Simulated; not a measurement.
**CH₇ClO₅W: one molecule under many settings**

Aim: run CH₇ClO₅W under a spread of inputs, and see what each costs and gives.

The runs use an electronic-structure code, Gaussian basis; the settings change from run to run.

### 1 The molecule

The structure was relaxed beforehand with PBE0-D4 in a triple-zeta def2 set. W takes a core potential in def2 sets; no spin-orbit term is included.

SMILES `C[O][W]([OH])([OH])([OH])([OH])[Cl]`, 15 atoms, charge 0, spin multiplicity 1.

Atoms are counted from 1 here; the program's logs count them from 0.

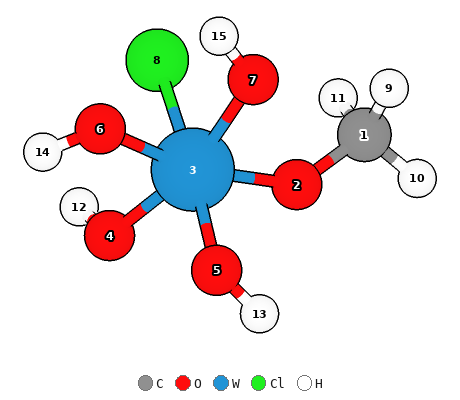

The geometry (carbon grey, oxygen red, tungsten blue, chlorine green, hydrogen white); atoms are numbered from 1 in the order of the file.

Geometry (Å):

```mol
CH7ClO5W
  3D, bonds by distance, orders not assigned

 15 14  0  0  0  0  0  0  0  0999 V2000
   -1.0885   -2.0759    0.3586 C   0  0
   -0.9031   -0.8356   -0.2523 O   0  0
    0.2003    0.6534   -0.1453 W   0  0
    0.8057    0.8834   -1.9319 O   0  0
   -1.2487    1.7868   -0.5161 O   0  0
    1.3584    2.0652    0.4223 O   0  0
    0.0970    0.4249    1.7306 O   0  0
    2.0260   -0.9442   -0.1286 Cl  0  0
   -1.1343   -1.9383    1.4435 H   0  0
   -2.0167   -2.5241   -0.0014 H   0  0
   -0.2396   -2.7226    0.1169 H   0  0
    1.5959    0.4124   -2.2127 H   0  0
   -2.0797    1.4788   -0.8867 H   0  0
    1.8571    2.4985   -0.2769 H   0  0
    0.7701    0.8372    2.2802 H   0  0
  1  2  8  0
  2  3  8  0
  3  4  8  0
  3  5  8  0
  3  6  8  0
  3  7  8  0
  3  8  8  0
  1  9  8  0
  1 10  8  0
  1 11  8  0
  4 12  8  0
  5 13  8  0
  6 14  8  0
  7 15  8  0
M  END
```

### 2 PBE0/def2-TZVP

Set apart from the defaults: multiplicity 3, a point charge of -1.00 e beside it, D4 dispersion, high accuracy.

in.yaml

```yaml
crystal:
  periodic: [false, false, false]
  atoms:
    - {symbol: C, position_ang: [-1.088477, -2.075947, 0.358579]}
    - {symbol: O, position_ang: [-0.903066, -0.835601, -0.252319]}
    - {symbol: W, position_ang: [0.200301, 0.653439, -0.145267]}
    - {symbol: O, position_ang: [0.805730, 0.883435, -1.931865]}
    - {symbol: O, position_ang: [-1.248733, 1.786803, -0.516111]}
    - {symbol: O, position_ang: [1.358443, 2.065240, 0.422304]}
    - {symbol: O, position_ang: [0.097011, 0.424949, 1.730552]}
    - {symbol: Cl, position_ang: [2.025998, -0.944239, -0.128587]}
    - {symbol: H, position_ang: [-1.134338, -1.938329, 1.443459]}
    - {symbol: H, position_ang: [-2.016717, -2.524100, -0.001407]}
    - {symbol: H, position_ang: [-0.239605, -2.722616, 0.116876]}
    - {symbol: H, position_ang: [1.595912, 0.412436, -2.212741]}
    - {symbol: H, position_ang: [-2.079651, 1.478770, -0.886732]}
    - {symbol: H, position_ang: [1.857084, 2.498513, -0.276939]}
    - {symbol: H, position_ang: [0.770108, 0.837238, 2.280197]}
basis:
  gaussian: {orbitals: def2-TZVP, point_charges: [{charge: -1.00, position_ang: [6.850, -0.640, 0.718]}]}
magnetization: {spin_polarized: true, initial_magnetization: 2}
hamiltonian: {xc: {name: PBE0}, dispersion: d4}
accuracy: high
```

Command:

```
$ dft run in.yaml --threads 2 --pin off --events-out ev --progress --plain --max-ram 32768MiB --backend cpu
```

Standard output:

```text
Functional definition: PBE0
  name "PBE0"
  cite "Adamo & Barone, J. Chem. Phys. 110, 6158 (1999) doi:10.1063/1.478522"
  cite "Perdew, Burke & Ernzerhof, Phys. Rev. Lett. 77, 3865 (1996) doi:10.1103/PhysRevLett.77.3865"
  parent pbe
  parameter a = 0.25
  parameter kappa = 0.804
  parameter beta = 0.06672455060314922
  exchange = (1 - a)*pbe_x(kappa = kappa, mu = beta*pi^2/3) + a*exact_x
  correlation = pbe_c(beta = beta)
5643 factors; integrals over basis functions are off by at most 6.1e-8 eV
mean field evaluation 1: about -25700.3564 eV, gradient 8.5e1 eV
mean field evaluation 2: about -25586.0064 eV, gradient 1.9e2 eV
mean field evaluation 4: about -25724.3106 eV, gradient 1.7e1 eV
mean field evaluation 8: about -25725.3353 eV, gradient 1.1e0 eV
mean field evaluation 16: about -25725.5867 eV, gradient 3.8e-1 eV
mean field evaluation 32: about -25725.4041 eV, gradient 5.5e0 eV
mean field evaluation 64: about -25725.5993 eV, gradient 2.0e-1 eV
mean field -25725.64669961 eV, -945.4000787412 hartree, gradient 2.9e-8 eV, S^2 2.009190; 7 other end points of the search recorded, 0 dependent functions left out
reference -25725.64670328 eV, -945.4000788758 hartree; 43, 41 occupied and 262, 264 virtual orbitals, 5643 factors
Total energy: -25726.03189449 eV, -945.4142343917 hartree
```

Wall time 6.4 min (2 threads, shared host); peak memory 3.8 GiB.

⟨S²⟩ 2.009.

### 3 B2GP-PLYP/def2-TZVPP

Edit in.yaml of step 2 so:

```diff
@@ -19,5 +19,4 @@
 basis:
-  gaussian: {orbitals: def2-TZVP, point_charges: [{charge: -1.00, position_ang: [6.850, -0.640, 0.718]}]}
-magnetization: {spin_polarized: true, initial_magnetization: 2}
-hamiltonian: {xc: {name: PBE0}, dispersion: d4}
-accuracy: high
+  gaussian: {orbitals: def2-TZVPP}
+hamiltonian: {xc: {name: B2GP-PLYP}}
+output: {forces: true}
```

Command:

```
$ dft run in.yaml --threads 2 --pin off --events-out ev --progress --plain --max-ram 32768MiB --backend cuda --devices 0, --max-vram 18GiB
```

Standard output (excerpt; [...] marks lines left out):

```text
Functional definition: B2GP-PLYP
  name "B2GP-PLYP"
  cite "Karton, Tarnopolsky, Lamère, Schatz & Martin, J. Phys. Chem. A 112, 12868 (2008) doi:10.1021/jp801805p"
  cite "Becke, Phys. Rev. A 38, 3098 (1988) doi:10.1103/PhysRevA.38.3098"
  cite "Lee, Yang & Parr, Phys. Rev. B 37, 785 (1988) doi:10.1103/PhysRevB.37.785"
[...]
2396 factors; integrals over basis functions are off by at most 9.9e-4 eV
[...]
mean field -25704.47055749 eV, -944.6218698718 hartree, gradient 6.3e-6 eV, S^2 0.000000; 0 other end points of the search recorded, 0 dependent functions left out
11 core orbitals not correlated: weight in the atoms' cores, before any rotation towards them, 1.000 or more for the frozen orbitals, at most 0.000 for the correlated occupied ones
reference -25704.47070264 eV, -944.6218752061 hartree; 31, 31 occupied and 340, 340 virtual orbitals, 2396 factors
[...]
Atom 5 at     1.358443     2.065240     0.422304 Å, force     0.187246     0.223700     0.052278 eV/Å
Atom 6 at     0.097011     0.424949     1.730552 Å, force     0.022477    -0.022074     0.300809 eV/Å
Atom 7 at     2.025998    -0.944239    -0.128587 Å, force     0.117978    -0.104365     0.006120 eV/Å
Atom 8 at    -1.134338    -1.938329     1.443459 Å, force     0.008914    -0.003147    -0.179842 eV/Å
Atom 9 at    -2.016717    -2.524100    -0.001407 Å, force     0.153847     0.083910     0.057889 eV/Å
Atom 10 at    -0.239605    -2.722616     0.116876 Å, force    -0.144754     0.121605     0.031210 eV/Å
Atom 11 at     1.595912     0.412436    -2.212741 Å, force    -0.055184     0.034391     0.033275 eV/Å
Atom 12 at    -2.079651     1.478770    -0.886732 Å, force     0.052352     0.021841     0.028068 eV/Å
Atom 13 at     1.857084     2.498513    -0.276939 Å, force    -0.034409    -0.029364     0.041509 eV/Å
Atom 14 at     0.770108     0.837238     2.280197 Å, force    -0.036898    -0.015385    -0.033762 eV/Å
Dipole moment:    -0.402083    -0.037645    -0.100280 e Å
```

Wall time 17 s (1 × H100 (card shared with other runs) with 2 threads, shared host); peak host memory 2.3 GiB.

Largest force 0.564 eV/Å, dipole 2.00 D.

### 4 r2SCAN0/def2-TZVPD

Options: multiplicity 3.

Edit in.yaml of step 3 so:

```diff
@@ -19,4 +19,5 @@
 basis:
-  gaussian: {orbitals: def2-TZVPP}
-hamiltonian: {xc: {name: B2GP-PLYP}}
+  gaussian: {orbitals: def2-TZVPD}
+magnetization: {spin_polarized: true, initial_magnetization: 2}
+hamiltonian: {xc: {name: r2SCAN0}}
 output: {forces: true}
```

Launched as before.

Standard output (excerpt; [...] marks lines left out):

```text
Functional definition: r2SCAN0
  name "r2SCAN0"
  cite "Bursch, Neugebauer, Ehlert & Grimme, J. Chem. Phys. 156, 134105 (2022) doi:10.1063/5.0086040"
  cite "Furness, Kaplan, Ning, Perdew & Sun, J. Phys. Chem. Lett. 11, 8208 (2020) doi:10.1021/acs.jpclett.0c02405"
  cite "Furness, Kaplan, Ning, Perdew & Sun, J. Phys. Chem. Lett. 11, 9248 (2020) doi:10.1021/acs.jpclett.0c03077"
  parent r2scan
[...]
2175 factors; their error is unknown
[...]
mean field -25733.53753303 eV, -945.6900615205 hartree, gradient 8.5e-6 eV, S^2 2.013698; 7 other end points of the search recorded, 0 dependent functions left out
[...]
reference -25733.53756315 eV, -945.6900626276 hartree; 43, 41 occupied and 346, 348 virtual orbitals, 2175 factors
Total energy: -25733.53756315 eV, -945.6900626276 hartree
Atom 0 at    -1.088477    -2.075947     0.358579 Å, force    -0.182040     0.191310     0.373228 eV/Å
[...]
Atom 5 at     1.358443     2.065240     0.422304 Å, force     1.248517     1.800241     0.307128 eV/Å
Atom 6 at     0.097011     0.424949     1.730552 Å, force     0.072889    -0.258783     0.319746 eV/Å
Atom 7 at     2.025998    -0.944239    -0.128587 Å, force     0.222321    -0.630639    -0.003202 eV/Å
Atom 8 at    -1.134338    -1.938329     1.443459 Å, force     0.116493    -0.007278    -0.179882 eV/Å
Atom 9 at    -2.016717    -2.524100    -0.001407 Å, force     0.163033     0.032718    -0.142201 eV/Å
Atom 10 at    -0.239605    -2.722616     0.116876 Å, force    -0.270144    -0.007276    -0.027522 eV/Å
Atom 11 at     1.595912     0.412436    -2.212741 Å, force    -0.234130     0.248961    -0.043287 eV/Å
Atom 12 at    -2.079651     1.478770    -0.886732 Å, force     0.027314    -0.039158     0.045456 eV/Å
Atom 13 at     1.857084     2.498513    -0.276939 Å, force    -0.214536    -0.099520     0.302850 eV/Å
Atom 14 at     0.770108     0.837238     2.280197 Å, force    -0.227162    -0.054082    -0.196020 eV/Å
Dipole moment:    -0.347274    -0.710539    -0.130031 e Å
```

It took 27 s on 1 × H100 (card shared with other runs) with 2 threads, shared host; peak host memory 1.2 GiB.

Largest force 4.988 eV/Å, dipole 3.85 D, ⟨S²⟩ 2.014.

### 5 SPW92/def2-TZVPD

Edit in.yaml of step 4 so:

```diff
@@ -20,4 +20,3 @@
   gaussian: {orbitals: def2-TZVPD}
-magnetization: {spin_polarized: true, initial_magnetization: 2}
-hamiltonian: {xc: {name: r2SCAN0}}
+hamiltonian: {xc: {name: SPW92}}
 output: {forces: true}
```

Launched as before.

Standard output (excerpt; [...] marks lines left out):

```text
Functional definition: SPW92
  name "SPW92"
  cite "Dirac, Proc. Camb. Phil. Soc. 26, 376 (1930) doi:10.1017/S0305004100016108"
  cite "Slater, Phys. Rev. 81, 385 (1951) doi:10.1103/PhysRev.81.385"
  cite "Perdew & Wang, Phys. Rev. B 45, 13244 (1992) doi:10.1103/PhysRevB.45.13244"
[...]
2077 factors; their error is unknown
[...]
mean field -25620.81827987 eV, -941.5477053708 hartree, gradient 5.7e-5 eV, S^2 0.000000; 0 other end points of the search recorded, 0 dependent functions left out
[...]
reference -25620.81835734 eV, -941.5477082179 hartree; 42, 42 occupied and 347, 347 virtual orbitals, 2077 factors
Total energy: -25620.81835734 eV, -941.5477082179 hartree
Atom 0 at    -1.088477    -2.075947     0.358579 Å, force     0.005672     0.610944    -0.348731 eV/Å
Atom 1 at    -0.903066    -0.835601    -0.252319 Å, force    -0.101304    -0.442862     0.199935 eV/Å
[...]
Atom 5 at     1.358443     2.065240     0.422304 Å, force    -0.339353    -0.291858     0.573651 eV/Å
Atom 6 at     0.097011     0.424949     1.730552 Å, force    -0.490772    -0.362833    -0.362248 eV/Å
Atom 7 at     2.025998    -0.944239    -0.128587 Å, force    -0.205245     0.092919    -0.027971 eV/Å
Atom 8 at    -1.134338    -1.938329     1.443459 Å, force     0.014909     0.081873     0.380327 eV/Å
Atom 9 at    -2.016717    -2.524100    -0.001407 Å, force    -0.287402    -0.165357    -0.097862 eV/Å
Atom 10 at    -0.239605    -2.722616     0.116876 Å, force     0.346029    -0.198843    -0.084926 eV/Å
Atom 11 at     1.595912     0.412436    -2.212741 Å, force     0.638809    -0.381315    -0.188674 eV/Å
Atom 12 at    -2.079651     1.478770    -0.886732 Å, force    -0.617698    -0.204299    -0.263953 eV/Å
Atom 13 at     1.857084     2.498513    -0.276939 Å, force     0.379117     0.310697    -0.522385 eV/Å
Atom 14 at     0.770108     0.837238     2.280197 Å, force     0.517898     0.310326     0.417716 eV/Å
Dipole moment:    -0.395322    -0.048773    -0.092809 e Å
```

Run time: 12 s. Hardware: 1 × H100 (card shared with other runs) with 2 threads, shared host; peak host memory 0.89 GiB.

Largest force 0.768 eV/Å, dipole 1.96 D.

### 6 wB97X-V/def2-mTZVPP

Set apart from the defaults: atoms shaken by 0.08 Å, the search for lower states set to full.

in.yaml

```yaml
crystal:
  periodic: [false, false, false]
  atoms:
    - {symbol: C, position_ang: [-1.001067, -2.098619, 0.473825]}
    - {symbol: O, position_ang: [-0.919935, -0.906217, -0.116461]}
    - {symbol: W, position_ang: [0.117750, 0.738298, -0.114534]}
    - {symbol: O, position_ang: [0.866982, 0.782993, -1.912840]}
    - {symbol: O, position_ang: [-1.306389, 1.859123, -0.556510]}
    - {symbol: O, position_ang: [1.353292, 1.973309, 0.396075]}
    - {symbol: O, position_ang: [0.104722, 0.372127, 1.764396]}
    - {symbol: Cl, position_ang: [2.045638, -0.912338, -0.117528]}
    - {symbol: H, position_ang: [-1.022167, -1.864371, 1.442541]}
    - {symbol: H, position_ang: [-2.032100, -2.394158, 0.092497]}
    - {symbol: H, position_ang: [-0.242803, -2.623850, 0.127589]}
    - {symbol: H, position_ang: [1.563296, 0.318984, -2.113782]}
    - {symbol: H, position_ang: [-2.012864, 1.381666, -0.898041]}
    - {symbol: H, position_ang: [1.614861, 2.541369, -0.179673]}
    - {symbol: H, position_ang: [0.627297, 0.831442, 2.338830]}
basis:
  gaussian: {orbitals: def2-mTZVPP}
hamiltonian: {xc: {name: wB97X-V}}
scf: {lower_state_search: full}
output: {forces: true}
```

Command:

```
$ dft run in.yaml --threads 2 --pin off --events-out ev --progress --plain --max-ram 32768MiB --backend cpu
```

Standard output (excerpt; [...] marks lines left out):

```text
Functional definition: wB97X-V
  name "wB97X-V"
  cite "Mardirossian & Head-Gordon, Phys. Chem. Chem. Phys. 16, 9904 (2014) doi:10.1039/C3CP54374A"
  cite "Becke, J. Chem. Phys. 107, 8554 (1997) doi:10.1063/1.475007"
  cite "Vydrov & Van Voorhis, J. Chem. Phys. 133, 244103 (2010) doi:10.1063/1.3521275"
[...]
      + integral(e_c_pw_opposite_spin*poly(b97_u_opposite, cos0, cos1)) + vv10(b, c)
1972 factors; their error is unknown
559 factors; integrals over basis functions are off by at most 5.9e-6 eV
[...]
mean field -25735.18121399 eV, -945.7504656819 hartree, gradient 7.6e-5 eV, S^2 0.000000; 3 other end points of the search recorded, 0 dependent functions left out
[...]
reference -25735.18121186 eV, -945.7504656036 hartree; 42, 42 occupied and 195, 195 virtual orbitals, 1972 factors
Total energy: -25735.18121186 eV, -945.7504656036 hartree
[...]
Atom 5 at     1.353292     1.973309     0.396075 Å, force    -1.931464    -3.757772     6.973142 eV/Å
Atom 6 at     0.104722     0.372127     1.764396 Å, force    -2.794931    -1.536025    -2.589005 eV/Å
Atom 7 at     2.045638    -0.912338    -0.117528 Å, force    -0.147682    -0.052214     0.256436 eV/Å
Atom 8 at    -1.022167    -1.864371     1.442541 Å, force     0.085177    -0.174746     4.624912 eV/Å
Atom 9 at    -2.032100    -2.394158     0.092497 Å, force     1.140163    -1.014063     0.923716 eV/Å
Atom 10 at    -0.242803    -2.623850     0.127589 Å, force     3.609791    -3.433735    -1.160869 eV/Å
Atom 11 at     1.563296     0.318984    -2.113782 Å, force     6.316783    -4.265716    -1.596709 eV/Å
Atom 12 at    -2.012864     1.381666    -0.898041 Å, force    -2.665855    -1.148505    -1.215490 eV/Å
Atom 13 at     1.614861     2.541369    -0.179673 Å, force     3.175247     5.951092    -6.172995 eV/Å
Atom 14 at     0.627297     0.831442     2.338830 Å, force     2.526391     1.982754     2.398872 eV/Å
Dipole moment:    -0.598610     0.390192     0.003228 e Å
```

Run time: 1.9 min. Hardware: 2 threads, shared host; peak memory 1.4 GiB.

Largest force 9.348 eV/Å, dipole 3.43 D.

### 7 SPW92/def2-mTZVPP

in.yaml

```yaml
crystal:
  periodic: [false, false, false]
  atoms:
    - {symbol: C, position_ang: [-1.088477, -2.075947, 0.358579]}
    - {symbol: O, position_ang: [-0.903066, -0.835601, -0.252319]}
    - {symbol: W, position_ang: [0.200301, 0.653439, -0.145267]}
    - {symbol: O, position_ang: [0.805730, 0.883435, -1.931865]}
    - {symbol: O, position_ang: [-1.248733, 1.786803, -0.516111]}
    - {symbol: O, position_ang: [1.358443, 2.065240, 0.422304]}
    - {symbol: O, position_ang: [0.097011, 0.424949, 1.730552]}
    - {symbol: Cl, position_ang: [2.025998, -0.944239, -0.128587]}
    - {symbol: H, position_ang: [-1.134338, -1.938329, 1.443459]}
    - {symbol: H, position_ang: [-2.016717, -2.524100, -0.001407]}
    - {symbol: H, position_ang: [-0.239605, -2.722616, 0.116876]}
    - {symbol: H, position_ang: [1.595912, 0.412436, -2.212741]}
    - {symbol: H, position_ang: [-2.079651, 1.478770, -0.886732]}
    - {symbol: H, position_ang: [1.857084, 2.498513, -0.276939]}
    - {symbol: H, position_ang: [0.770108, 0.837238, 2.280197]}
basis:
  gaussian: {orbitals: def2-mTZVPP}
hamiltonian: {xc: {name: SPW92}}
```

Launched as before.

Standard output:

```text
Functional definition: SPW92
  name "SPW92"
  cite "Dirac, Proc. Camb. Phil. Soc. 26, 376 (1930) doi:10.1017/S0305004100016108"
  cite "Slater, Phys. Rev. 81, 385 (1951) doi:10.1103/PhysRev.81.385"
  cite "Perdew & Wang, Phys. Rev. B 45, 13244 (1992) doi:10.1103/PhysRevB.45.13244"
  exchange = slater_x
  correlation = pw_c
1949 factors; their error is unknown
mean field evaluation 1: about -25587.4764 eV, gradient 1.4e2 eV
mean field evaluation 2: about -25320.6028 eV, gradient 3.8e2 eV
mean field evaluation 4: about -25609.0939 eV, gradient 7.3e1 eV
mean field evaluation 8: about -25619.1494 eV, gradient 3.7e0 eV
mean field evaluation 16: about -25619.1595 eV, gradient 3.9e-2 eV
mean field -25619.15954407 eV, -941.4867479547 hartree, gradient 8.4e-5 eV, S^2 0.000000; 0 other end points of the search recorded, 0 dependent functions left out
reference -25619.15958563 eV, -941.4867494819 hartree; 42, 42 occupied and 195, 195 virtual orbitals, 1949 factors
Total energy: -25619.15958563 eV, -941.4867494819 hartree
```

It took 11 s on 2 threads, shared host.

### 8 wB97X/def2-SVP

Options: charge +1, multiplicity 2.

Edit in.yaml of step 7 so:

```diff
@@ -19,3 +19,6 @@
 basis:
-  gaussian: {orbitals: def2-mTZVPP}
-hamiltonian: {xc: {name: SPW92}}
+  gaussian: {orbitals: def2-SVP}
+total_charge: 1
+magnetization: {spin_polarized: true, initial_magnetization: 1}
+hamiltonian: {xc: {name: wB97X}}
+output: {forces: true}
```

Launched as before.

Standard output (excerpt; [...] marks lines left out):

```text
Functional definition: wB97X
  name "wB97X"
  cite "Chai & Head-Gordon, J. Chem. Phys. 128, 084106 (2008) doi:10.1063/1.2834918"
  cite "Becke, J. Chem. Phys. 107, 8554 (1997) doi:10.1063/1.475007"
[...]
  # The coefficients of nought are those of the uniform gas.
[...]
      + exact_x_lr(omega)
[...]
      + integral(e_c_pw_opposite_spin*poly(b97_u_opposite, 1, cos1, cos2, cos3, cos4))
1629 factors; integrals over basis functions are off by at most 1.5e-3 eV
384 factors; integrals over basis functions are off by at most 1.6e-5 eV
[...]
mean field -25714.22961583 eV, -944.9805086510 hartree, gradient 2.3e-6 eV, S^2 0.757238; 6 other end points of the search recorded, 0 dependent functions left out
[...]
reference -25714.22955501 eV, -944.9805064157 hartree; 42, 41 occupied and 127, 128 virtual orbitals, 1629 factors
Total energy: -25714.22955501 eV, -944.9805064157 hartree
[...]
Atom 5 at     1.358443     2.065240     0.422304 Å, force    -0.158194    -1.088073    -0.124709 eV/Å
Atom 6 at     0.097011     0.424949     1.730552 Å, force     0.508080    -0.708285    -0.462032 eV/Å
Atom 7 at     2.025998    -0.944239    -0.128587 Å, force     1.147690    -1.023565     0.042960 eV/Å
Atom 8 at    -1.134338    -1.938329     1.443459 Å, force    -0.045413     0.069265     0.276815 eV/Å
Atom 9 at    -2.016717    -2.524100    -0.001407 Å, force    -0.159436    -0.132911    -0.082299 eV/Å
Atom 10 at    -0.239605    -2.722616     0.116876 Å, force     0.179217    -0.243892    -0.103135 eV/Å
Atom 11 at     1.595912     0.412436    -2.212741 Å, force     0.349653     0.232506    -0.967946 eV/Å
Atom 12 at    -2.079651     1.478770    -0.886732 Å, force    -0.500297    -0.047515    -0.156999 eV/Å
Atom 13 at     1.857084     2.498513    -0.276939 Å, force     0.236407     0.499052    -0.107427 eV/Å
Atom 14 at     0.770108     0.837238     2.280197 Å, force     0.123544     0.325860     0.557959 eV/Å
Dipole moment:     0.398005    -0.692173    -0.131746 e Å
```

It took 3.6 min on 2 threads, shared host; peak memory 1.3 GiB.

Largest force 6.104 eV/Å, ⟨S²⟩ 0.757.

(Part 1 of 2 ends here.)

Hardware used for the timed runs behind this: 2 threads (processor not recorded), plus one NVIDIA H100 GPU for 3 of the runs. Some GPUs were shared, and the program was a development build.
